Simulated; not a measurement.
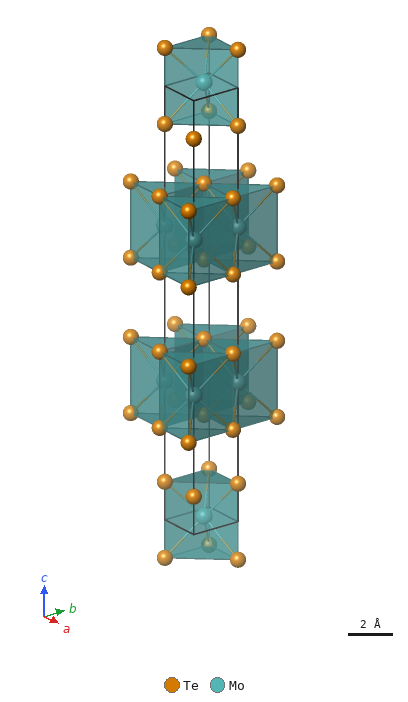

**Figure 1.** The structure as given in the input (polyhedral view of the cell of the calculation, seen slightly off an axis; polyhedra are completed across the faces of the cell).

**MoTe2: geometry relaxation (part 1 of 2)**

- system: MoTe2 (9 atoms in the cell)
- method: DFT, LDA, dispersion d3bj, plane waves, PAW, PAW set soft_1, Ueff = 5 eV on Mo d, no spin polarisation

The structure derives from a Materials Project entry.

### Input
```yaml
crystal:
  lattice:
    - [3.4122563216, 0.0, 0.0]
    - [-1.7061281608, 2.9551006587, 0.0]
    - [0.0, 0.0, 20.5903753493]
  atoms:
    - { symbol: Te, position: [0.0, 0.0, 0.9123215355] }
    - { symbol: Te, position: [0.3333333333, 0.6666666667, 0.5914128308] }
    - { symbol: Te, position: [0.3333333333, 0.6666666667, 0.2331556888] }
    - { symbol: Te, position: [0.3333333333, 0.6666666667, 0.7668443112] }
    - { symbol: Te, position: [0.3333333333, 0.6666666667, 0.4085871692] }
    - { symbol: Te, position: [0.0, 0.0, 0.0876784645] }
    - { symbol: Mo, position: [0.0, 0.0, 0.6790683637] }
    - { symbol: Mo, position: [0.0, 0.0, 0.3209316363] }
    - { symbol: Mo, position: [0.3333333333, 0.6666666667, 0.0] }
kpoints:
  mp_grid: { grid: [12, 12, 2] }
hamiltonian:
  xc: lda
  pseudopotentials: { kind: paw, paw: { folder: soft_1 } }
  dispersion: d3bj
  hubbard: { sites: [{ species: Mo, l: d, u_eff: 5.0 }], double_counting: fll }
scf:
  occupations: { method: gaussian, width: 0.02 }
output:
  forces: true
  eigenvalues: true
  stress: true
relax:
  adjacent_minimum: "off"
  f_tol: 0.005
  max_steps: 80
  cell: { stress_tol: 0.05 }
accuracy: medium
```

Launched with:
```bash
dft run input.yaml --threads 4 --pin off --max-ram 8192MiB --backend cpu --events-out ev --progress --plain --runs-dir out
```

### What the program printed
```
Warning: [file] the record states the generating functional pbe (its physics header spells it `PBE`), which answers neither for hamiltonian.xc's functional nor for the lda family's — results may be inconsistent (PPs are generated against a specific XC)
Warning: [file] the record states the generating functional pbe (its physics header spells it `PBE`), which answers neither for hamiltonian.xc's functional nor for the lda family's — results may be inconsistent (PPs are generated against a specific XC)
Warning: the engine holds no damping parameters fitted to this dispersion correction and functional, so the run takes those fitted to pbe (hamiltonian.dispersion, under Limitations)
Te: projections on atomic orbitals take those of the free atom [Kr] 4d10 5s2 5p4, of charge +0.00 (hamiltonian.pseudopotentials.projection_atoms); the dataset's partial waves leave at most 7.8e-6 of an orbital's norm unspanned inside its sphere
Mo: projections on atomic orbitals take those of the free atom [Ar 3d10] 4s2 4p6 4d5 5s1, of charge +0.00 (hamiltonian.pseudopotentials.projection_atoms); the dataset's partial waves leave at most 6.0e-6 of an orbital's norm unspanned inside its sphere
Engine: dft, aarch64-unknown-linux-gnu
Pseudopotentials: kind: paw
Pseudopotential: Te, paw, valence charge 16, recommended cutoff 420 eV (normal), [file]
Pseudopotential: Mo, paw, valence charge 14, recommended cutoff 420 eV (normal), [file]
Functional definition: SPW92
  exchange = slater_x
  correlation = pw_c
Crystal: 9 atoms, lattice volume = 207.624 Å³
Basis set: ecut = 420 eV, 4077 PW (Γ)
Bands: 83, of which v1, the nominal top of the filled ones, is band 69 counted from 1 (68 counted from 0)
Symmetry: 12 space group operations
Space group: P-6m2 (ITA 187), of the structure as read, at distance tolerance 5.9e-5 Å
k-points: 38 of 288 (time reversal used)
Non-local potential: Te, projectors of the file, l = 0: 2, l = 1: 2, l = 2: 2, l = 3: 1
Non-local potential: Mo, projectors of the file, l = 0: 3, l = 1: 2, l = 2: 2, l = 3: 1
PAW form: soft (Blöchl's): semilocal exchange-correlation on the pseudo side does not see the compensation charge
PAW frozen core: Te, regenerated for the run's functional, and the local potential with it (the file was generated under x = pbe(κ = 0.804, μ = 0.2195149727645171), c = pbe(β = 0.06672455060314922))
PAW frozen core: Mo, regenerated for the run's functional, and the local potential with it (the file was generated under x = pbe(κ = 0.804, μ = 0.2195149727645171), c = pbe(β = 0.06672455060314922))
PAW one-centre angular grid: Te, 590 points (default); XC on 64 Gauss nodes
PAW one-centre angular grid: Mo, 590 points (default); XC on 64 Gauss nodes
Initial density: superposition of atomic densities (chi_scale 0.1, normalization cell, long waves of neutral atoms under a Hubbard term (reshape's long-wave potential 0.02 eV rms, cloud 2.92 Å wide))
Initial wavefunctions: pseudopotential atomic-orbital guess
Functional: x = slater, c = lda
SCF iter   1: F=—  HF=-55483.450665 eV  |F-HF|=—  |Δ(HF+E_count)|=         —  Δρ=5.43e-2  dr2=8.16e0  ethr=3.10e-3  ⟨swp⟩=6.6  Hψ=12002  notcnv=0  defer=5
preconditioner: auto → Resta (q_TF=auto, 2.549 Å⁻¹)  ε∞=6.6  [insulator: Δε(μ)=0.553 eV  Ē_g=8.000 eV  σ=0.020 eV  W_gap=1.00  n_scr=70 (ndim 8)  ℏωp=18.9 eV  f_vac=0.023  D(μ)=0.00/eV (n_scr^D=0)  ε∞_Penn≈6.6]
SCF iter   2: F=—  HF=-55481.774757 eV  |F-HF|=—  |Δ(HF+E_count)|=    1.68e0  Δρ=2.04e-2  dr2=3.24e0  ethr=3.10e-3  ⟨swp⟩=2.9  Hψ=5528  notcnv=0  defer=225
SCF iter   3: F=—  HF=-55481.532310 eV  |F-HF|=—  |Δ(HF+E_count)|=   2.42e-1  Δρ=1.20e-2  dr2=6.99e-1  ethr=2.35e-3  ⟨swp⟩=2.3  Hψ=3671  notcnv=0  defer=225
SCF iter   4: F=—  HF=-55481.400152 eV  |F-HF|=—  |Δ(HF+E_count)|=   1.32e-1  Δρ=2.15e-3  dr2=1.63e-2  ethr=5.06e-4  ⟨swp⟩=2.7  Hψ=4306  notcnv=0  defer=225
SCF iter   5: F=—  HF=-55481.400067 eV  |F-HF|=—  |Δ(HF+E_count)|=   8.50e-5  Δρ=7.58e-4  dr2=2.35e-3  ethr=1.18e-5  ⟨swp⟩=2.1  Hψ=4440  notcnv=0  defer=225
SCF iter   6: F=—  HF=-55481.400116 eV  |F-HF|=—  |Δ(HF+E_count)|=   4.98e-5  Δρ=6.20e-4  dr2=3.00e-3  ethr=1.70e-6  ⟨swp⟩=2.0  Hψ=4484  notcnv=0  defer=225
SCF iter   7: F=—  HF=-55481.399878 eV  |F-HF|=—  |Δ(HF+E_count)|=   2.38e-4  Δρ=1.68e-4  dr2=1.73e-4  ethr=1.70e-6  ⟨swp⟩=1.9  Hψ=3505  notcnv=0  defer=225
SCF iter   8: F=—  HF=-55481.399879 eV  |F-HF|=—  |Δ(HF+E_count)|=   2.15e-7  Δρ=6.20e-5  dr2=4.97e-5  ethr=1.25e-7  ⟨swp⟩=1.9  Hψ=3509  notcnv=0  defer=225
SCF iter   9: F=—  HF=-55481.399850 eV  |F-HF|=—  |Δ(HF+E_count)|=   2.89e-5  Δρ=2.66e-5  dr2=3.85e-6  ethr=3.60e-8  ⟨swp⟩=2.0  Hψ=3376  notcnv=0  defer=225
SCF iter  10: F=—  HF=-55481.399850 eV  |F-HF|=—  |Δ(HF+E_count)|=   2.37e-7  Δρ=8.35e-6  dr2=3.51e-7  ethr=2.79e-9  ⟨swp⟩=2.0  Hψ=3576  notcnv=0  defer=225
SCF iter  11: F=-55481.399850 eV  HF=-55481.399850 eV  |F-HF|=4.67e-9  |Δ(HF+E_count)|=   1.37e-8  Δρ=2.26e-6  dr2=1.84e-8  ethr=7.25e-11  ⟨swp⟩=12.2  Hψ=13461  notcnv=0
SCF 1 converged in 11 iterations: F = -55481.399850 eV  dr2 = 1.84e-8
  greatest PAW one-centre occupation: 0.999 electrons in one spin orbital (limit 2), on the Te atom at site 0 (counted from 0), in its partial waves of l = 2
relax step   1: F+E_penalty+E_count = -55481.39984991 eV  Δ(F+E_penalty+E_count) = +0.000e0 eV  max|allowed force component| = 1.255e-1 eV/Å  Δτ_max = 0.0000 Å  P = -0.829 GPa  Ω = 207.624 Å³  (11 SCF iters, dr2 threshold 1.00e-7 eV, accepted)
Crystal: 9 atoms, lattice volume = 203.874 Å³
Basis set: ecut = 420 eV, 4005 PW (Γ)
Initial density: handed on by an earlier stage of this run
Initial wavefunctions: those handed on with the density
iter 1 solved again at ethr=3.36e-5 eV; its pass at ethr=3.10e-3 eV (dr2=4.64e-2 eV) is discarded
SCF iter   1: F=—  HF=-55481.387819 eV  |F-HF|=—  |Δ(HF+E_count)|=         —  Δρ=4.21e-3  dr2=4.68e-2  ethr=3.36e-5  ⟨swp⟩=3.1  Hψ=14001  notcnv=0
preconditioner: auto → Resta (q_TF=auto, 2.556 Å⁻¹)  ε∞=7.1  [insulator: Δε(μ)=0.228 eV  Ē_g=7.755 eV  σ=0.020 eV  W_gap=1.00  n_scr=70 (ndim 8)  ℏωp=19.1 eV  f_vac=0.035  D(μ)=0.00/eV (n_scr^D=0)  ε∞_Penn≈7.1]
SCF iter   2: F=—  HF=-55481.381350 eV  |F-HF|=—  |Δ(HF+E_count)|=   6.47e-3  Δρ=2.21e-3  dr2=6.91e-3  ethr=3.36e-5  ⟨swp⟩=2.7  Hψ=3945  notcnv=0
SCF iter   3: F=—  HF=-55481.379740 eV  |F-HF|=—  |Δ(HF+E_count)|=   1.61e-3  Δρ=9.98e-4  dr2=1.84e-3  ethr=5.01e-6  ⟨swp⟩=2.1  Hψ=4059  notcnv=0
SCF iter   4: F=—  HF=-55481.379410 eV  |F-HF|=—  |Δ(HF+E_count)|=   3.31e-4  Δρ=1.91e-4  dr2=1.71e-4  ethr=1.33e-6  ⟨swp⟩=2.0  Hψ=3883  notcnv=0
SCF iter   5: F=—  HF=-55481.379367 eV  |F-HF|=—  |Δ(HF+E_count)|=   4.30e-5  Δρ=1.15e-4  dr2=8.45e-5  ethr=1.24e-7  ⟨swp⟩=2.0  Hψ=3745  notcnv=0
SCF iter   6: F=—  HF=-55481.379360 eV  |F-HF|=—  |Δ(HF+E_count)|=   6.77e-6  Δρ=2.96e-5  dr2=4.73e-6  ethr=6.12e-8  ⟨swp⟩=1.7  Hψ=3221  notcnv=0
SCF iter   7: F=—  HF=-55481.379360 eV  |F-HF|=—  |Δ(HF+E_count)|=   4.83e-8  Δρ=1.35e-5  dr2=1.66e-6  ethr=6.52e-10  ⟨swp⟩=7.3  Hψ=12765  notcnv=0
SCF iter   8: F=-55481.379360 eV  HF=-55481.379360 eV  |F-HF|=1.94e-8  |Δ(HF+E_count)|=   9.59e-8  Δρ=4.20e-6  dr2=7.61e-8  ethr=6.52e-10  ⟨swp⟩=4.1  Hψ=9405  notcnv=0
SCF 2 converged in 8 iterations: F = -55481.379360 eV  dr2 = 7.61e-8
  greatest PAW one-centre occupation: 0.999 electrons in one spin orbital (limit 2), on the Te atom at site 5 (counted from 0), in its partial waves of l = 2
relax step   2: F+E_penalty+E_count = -55481.37935984 eV  Δ(F+E_penalty+E_count) = +2.049e-2 eV  max|allowed force component| = 3.459e-1 eV/Å  Δτ_max = 0.0565 Å  P = +1.983 GPa  Ω = 203.874 Å³  energy of the carried Pulay correction = +1.179e-3 eV  (8 SCF iters, dr2 threshold 9.00e-7 eV, rejected (line search))
Crystal: 9 atoms, lattice volume = 206.362 Å³
Basis set: ecut = 420 eV, 4053 PW (Γ)
iter 1 solved again at ethr=4.04e-5 eV; its pass at ethr=3.10e-3 eV (dr2=5.57e-2 eV) is discarded
SCF iter   1: F=—  HF=-55481.415415 eV  |F-HF|=—  |Δ(HF+E_count)|=         —  Δρ=5.09e-3  dr2=5.51e-2  ethr=4.04e-5  ⟨swp⟩=2.9  Hψ=14299  notcnv=0
preconditioner: auto → Resta (q_TF=auto, 2.551 Å⁻¹)  ε∞=7.1  [insulator: Δε(μ)=0.351 eV  Ē_g=7.676 eV  σ=0.020 eV  W_gap=1.00  n_scr=70 (ndim 8)  ℏωp=19.0 eV  f_vac=0.029  D(μ)=0.00/eV (n_scr^D=0)  ε∞_Penn≈7.1]
SCF iter   2: F=—  HF=-55481.406260 eV  |F-HF|=—  |Δ(HF+E_count)|=   9.16e-3  Δρ=2.74e-3  dr2=1.03e-2  ethr=3.99e-5  ⟨swp⟩=2.8  Hψ=3848  notcnv=0
SCF iter   3: F=—  HF=-55481.403613 eV  |F-HF|=—  |Δ(HF+E_count)|=   2.65e-3  Δρ=1.11e-3  dr2=2.49e-3  ethr=7.48e-6  ⟨swp⟩=2.2  Hψ=4724  notcnv=0  defer=4
SCF iter   4: F=—  HF=-55481.403202 eV  |F-HF|=—  |Δ(HF+E_count)|=   4.11e-4  Δρ=2.21e-4  dr2=1.95e-4  ethr=1.81e-6  ⟨swp⟩=2.0  Hψ=3662  notcnv=0  defer=4
SCF iter   5: F=—  HF=-55481.403185 eV  |F-HF|=—  |Δ(HF+E_count)|=   1.65e-5  Δρ=1.20e-4  dr2=9.66e-5  ethr=1.42e-7  ⟨swp⟩=2.0  Hψ=4465  notcnv=0  defer=4
SCF iter   6: F=—  HF=-55481.403182 eV  |F-HF|=—  |Δ(HF+E_count)|=   2.88e-6  Δρ=3.80e-5  dr2=6.98e-6  ethr=7.00e-8  ⟨swp⟩=2.0  Hψ=3454  notcnv=0  defer=4
SCF iter   7: F=—  HF=-55481.403139 eV  |F-HF|=—  |Δ(HF+E_count)|=   4.30e-5  Δρ=2.42e-5  dr2=5.87e-6  ethr=5.06e-9  ⟨swp⟩=2.0  Hψ=3844  notcnv=0  defer=4
SCF iter   8: F=—  HF=-55481.403139 eV  |F-HF|=—  |Δ(HF+E_count)|=   3.56e-7  Δρ=5.88e-6  dr2=1.35e-7  ethr=4.25e-9  ⟨swp⟩=1.8  Hψ=3243  notcnv=0  defer=4
SCF iter   9: F=—  HF=-55481.403139 eV  |F-HF|=—  |Δ(HF+E_count)|=   1.50e-8  Δρ=1.97e-6  dr2=1.03e-8  ethr=9.79e-11  ⟨swp⟩=2.2  Hψ=4210  notcnv=0  defer=4
SCF iter  10: F=—  HF=-55481.403139 eV  |F-HF|=—  |Δ(HF+E_count)|=  5.09e-10  Δρ=5.32e-7  dr2=9.35e-10  ethr=7.44e-12  ⟨swp⟩=2.0  Hψ=5595  notcnv=0  defer=4
SCF iter  11: F=—  HF=-55481.403139 eV  |F-HF|=—  |Δ(HF+E_count)|=  4.37e-11  Δρ=1.70e-7  dr2=1.15e-10  ethr=1.00e-12  ⟨swp⟩=2.0  Hψ=5514  notcnv=0  defer=4
SCF iter  12: F=-55481.403139 eV  HF=-55481.403139 eV  |F-HF|=1.46e-11  |Δ(HF+E_count)|=  1.46e-11  Δρ=6.73e-8  dr2=2.40e-11  ethr=1.00e-12  ⟨swp⟩=4.4  Hψ=9829  notcnv=0
SCF 3 converged in 12 iterations: F = -55481.403139 eV  dr2 = 2.40e-11
relax step   3: F+E_penalty+E_count = -55481.40313891 eV  Δ(F+E_penalty+E_count) = -3.289e-3 eV  max|allowed force component| = 4.995e-2 eV/Å  Δτ_max = 0.0163 Å  P = +0.115 GPa  Ω = 206.362 Å³  energy of the carried Pulay correction = +3.929e-4 eV  (12 SCF iters, accepted)
Crystal: 9 atoms, lattice volume = 206.400 Å³
iter 1 solved again at ethr=2.10e-6 eV; its pass at ethr=3.10e-3 eV (dr2=2.89e-3 eV) is discarded
SCF iter   1: F=—  HF=-55481.404999 eV  |F-HF|=—  |Δ(HF+E_count)|=         —  Δρ=1.28e-3  dr2=2.90e-3  ethr=2.10e-6  ⟨swp⟩=3.1  Hψ=12458  notcnv=0
preconditioner: auto → Resta (q_TF=auto, 2.551 Å⁻¹)  ε∞=7.1  [insulator: Δε(μ)=0.324 eV  Ē_g=7.667 eV  σ=0.020 eV  W_gap=1.00  n_scr=70 (ndim 8)  ℏωp=19.0 eV  f_vac=0.032  D(μ)=0.00/eV (n_scr^D=0)  ε∞_Penn≈7.1]
SCF iter   2: F=—  HF=-55481.404445 eV  |F-HF|=—  |Δ(HF+E_count)|=   5.55e-4  Δρ=7.01e-4  dr2=6.85e-4  ethr=2.10e-6  ⟨swp⟩=1.0  Hψ=3154  notcnv=0
SCF iter   3: F=—  HF=-55481.404274 eV  |F-HF|=—  |Δ(HF+E_count)|=   1.71e-4  Δρ=2.13e-4  dr2=2.29e-4  ethr=4.96e-7  ⟨swp⟩=2.1  Hψ=4478  notcnv=0
SCF iter   4: F=—  HF=-55481.404253 eV  |F-HF|=—  |Δ(HF+E_count)|=   2.10e-5  Δρ=6.38e-5  dr2=2.32e-5  ethr=1.66e-7  ⟨swp⟩=1.9  Hψ=3300  notcnv=0
SCF iter   5: F=—  HF=-55481.404214 eV  |F-HF|=—  |Δ(HF+E_count)|=   3.87e-5  Δρ=3.29e-5  dr2=6.50e-6  ethr=1.68e-8  ⟨swp⟩=2.0  Hψ=3680  notcnv=0
SCF iter   6: F=—  HF=-55481.404213 eV  |F-HF|=—  |Δ(HF+E_count)|=   4.76e-7  Δρ=9.16e-6  dr2=4.48e-7  ethr=4.71e-9  ⟨swp⟩=2.0  Hψ=3371  notcnv=0
SCF iter   7: F=—  HF=-55481.404213 eV  |F-HF|=—  |Δ(HF+E_count)|=   3.29e-8  Δρ=6.89e-6  dr2=2.73e-7  ethr=1.13e-10  ⟨swp⟩=5.9  Hψ=11208  notcnv=0
SCF iter   8: F=-55481.404213 eV  HF=-55481.404213 eV  |F-HF|=2.66e-9  |Δ(HF+E_count)|=   2.35e-8  Δρ=1.76e-6  dr2=1.09e-8  ethr=1.13e-10  ⟨swp⟩=3.0  Hψ=10065  notcnv=0
SCF 4 converged in 8 iterations: F = -55481.404213 eV  dr2 = 1.09e-8
relax step   4: F+E_penalty+E_count = -55481.40421335 eV  Δ(F+E_penalty+E_count) = -1.074e-3 eV  max|allowed force component| = 1.919e-3 eV/Å  Δτ_max = 0.0181 Å  P = -0.008 GPa  Ω = 206.400 Å³  energy of the carried Pulay correction = +3.809e-4 eV  (8 SCF iters, dr2 threshold 1.56e-7 eV, accepted)
Initial wavefunctions: pseudopotential atomic-orbital guess (no wavefunctions were taken with the density)
iter 1 solved again at ethr=3.98e-7 eV; its pass at ethr=3.10e-3 eV (dr2=5.49e-4 eV) is discarded
SCF iter   1: F=—  HF=-55481.403860 eV  |F-HF|=—  |Δ(HF+E_count)|=         —  Δρ=8.95e-6  dr2=5.49e-8  ethr=3.98e-7  ⟨swp⟩=3.4  Hψ=20640  notcnv=0
eigensolver tolerance schedule: the retry pair's looser diagonalisation over-reported the residual by 9999.60 of it (diagonalisation noise at an unbounded share of the residual, at the tolerance the schedule requests for it); recorded, not acted on — ethr = c·dr2/N_el stays at c = 1.0e-1
preconditioner: auto → Resta (q_TF=auto, 2.551 Å⁻¹)  ε∞=7.1  [insulator: Δε(μ)=0.322 eV  Ē_g=7.667 eV  σ=0.020 eV  W_gap=1.00  n_scr=70 (ndim 8)  ℏωp=19.0 eV  f_vac=0.031  D(μ)=0.00/eV (n_scr^D=0)  ε∞_Penn≈7.1]
SCF iter   2: F=—  HF=-55481.403824 eV  |F-HF|=—  |Δ(HF+E_count)|=   3.66e-5  Δρ=4.46e-6  dr2=1.39e-8  ethr=3.98e-11  ⟨swp⟩=3.2  Hψ=6757  notcnv=0
SCF iter   3: F=—  HF=-55481.403824 eV  |F-HF|=—  |Δ(HF+E_count)|=   1.19e-9  Δρ=1.36e-6  dr2=7.37e-9  ethr=1.00e-11  ⟨swp⟩=2.1  Hψ=4905  notcnv=0
SCF iter   4: F=—  HF=-55481.403824 eV  |F-HF|=—  |Δ(HF+E_count)|=  3.35e-10  Δρ=5.07e-7  dr2=8.05e-10  ethr=5.34e-12  ⟨swp⟩=2.0  Hψ=3363  notcnv=0
SCF iter   5: F=—  HF=-55481.403824 eV  |F-HF|=—  |Δ(HF+E_count)|=  1.67e-10  Δρ=2.49e-7  dr2=4.78e-10  ethr=1.00e-12  ⟨swp⟩=2.0  Hψ=3517  notcnv=0
SCF iter   6: F=-55481.403824 eV  HF=-55481.403824 eV  |F-HF|=5.09e-11  |Δ(HF+E_count)|=  2.91e-11  Δρ=1.17e-7  dr2=8.51e-11  ethr=1.00e-12  ⟨swp⟩=3.4  Hψ=10408  notcnv=0
SCF 5 converged in 6 iterations: F = -55481.403824 eV  dr2 = 8.51e-11
relax step   5: F+E_penalty+E_count = -55481.40382390 eV  Δ(F+E_penalty+E_count) = +3.895e-4 eV  max|allowed force component| = 1.958e-3 eV/Å  Δτ_max = 0.0000 Å  P = -0.008 GPa  Ω = 206.400 Å³  stress off target by 1.42e-2 GPa  SCF on the basis re-selected at this cell (its energy is not comparable with the rows above)  (6 SCF iters)
```

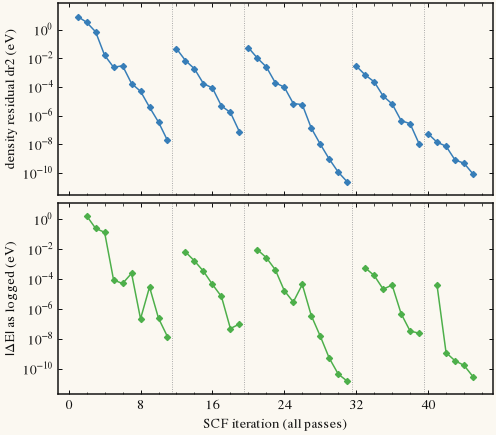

**Figure 2.** Convergence of the self-consistent field: density residual dr2 and size of the energy change against the SCF iteration. The dotted lines part the SCF passes of the relaxation: geometry steps, rejected trials and re-solves on a re-selected basis. The 5 passes take 6 to 12 iterations each, 45 in all.

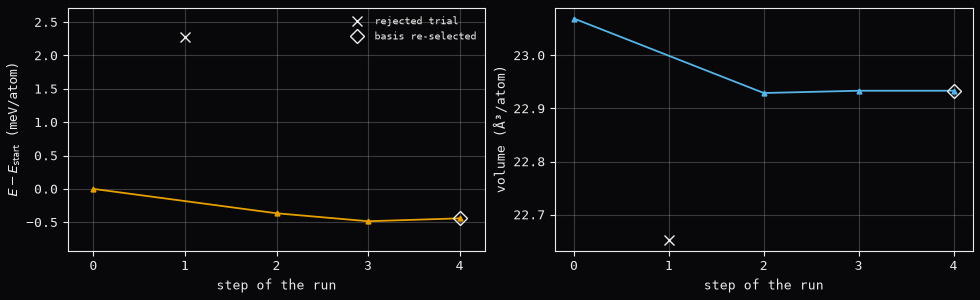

**Figure 3.** Progress of the relaxation, step by step (the first geometry is step 0 here and step 1 in the log). The atoms keep their places relative to the cell (all moves are under 0.005 Å). The volume changes by −0.6 %, with a = b 3.412 → 3.408 Å (−0.1 %), c 20.590 → 20.525 Å (−0.3 %). Among the contacts that change: Te1–Mo9 2.672 → 2.666 Å. The space group stays P-6m2 (No. 187). After 3 geometry steps the energy has fallen by 0.5 meV per atom. The largest force component goes from 0.13 to 0.002 eV/Å. Pressure: −0.83 GPa at the start and −0.01 GPa at the end. The line search rejected the trial step at point 1 (counted from 0) and went back. A last SCF at the same geometry on a re-selected plane-wave basis shifts the energy by +0.0 meV per atom. (Atoms are counted from 1 in the order of the input.)
